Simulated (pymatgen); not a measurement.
# EuZn₂Ge₂ seen with X-rays and with neutrons

EuZn₂Ge₂ in the tetragonal space group I4/mmm; a = 4.298 Å and c = 10.610 Å (computed by DFT). The two patterns below are simulations from the same structure, for Cu Kα radiation (1.5418 Å) and neutrons of 2.41 Å (without magnetic scattering). The axis Q = 4π sin θ/λ doesn’t depend on the wavelength, so lines of the same planes stand at the same place.

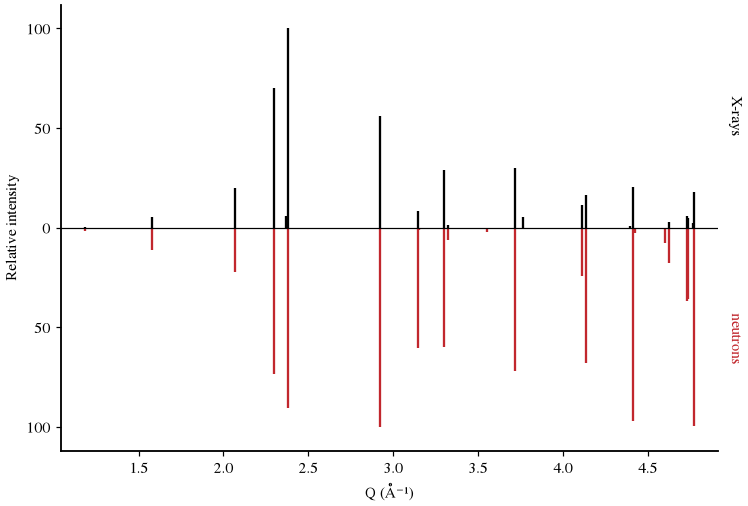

In the range that both cover, (112) (d = 2.637 Å) is the strongest line with X-rays and (200) (d = 2.149 Å) with neutrons. (312) goes from 18 % with X-rays to 100 % with neutrons. X-rays scatter from electrons, so Eu with 63 of them outweighs Zn with 30, and the atoms' scattering falls off towards high Q. Neutrons scatter from nuclei, without such a fall-off, and with scattering lengths that have nothing to do with the number of electrons: 7.2 fm for Eu, 8.2 fm for Ge and 5.7 fm for Zn. The X-ray pattern was computed with B factors of 0.8 to 1.0 Å², the neutron pattern with the atoms at rest. Both patterns are scaled to their strongest line in the range shown; lines under about 1 % are missing. The structure is taken as given: this run doesn't tell whether it is the form that the compound takes at room conditions.

Wall times of the underlying runs (pymatgen, EuZn2Ge2), all on 1 thread of Arm Neoverse V2, shared host:

| run | wall time |
| --- | --- |
| X-ray powder pattern | 1.3 s |
| neutron powder pattern | 1.3 s |
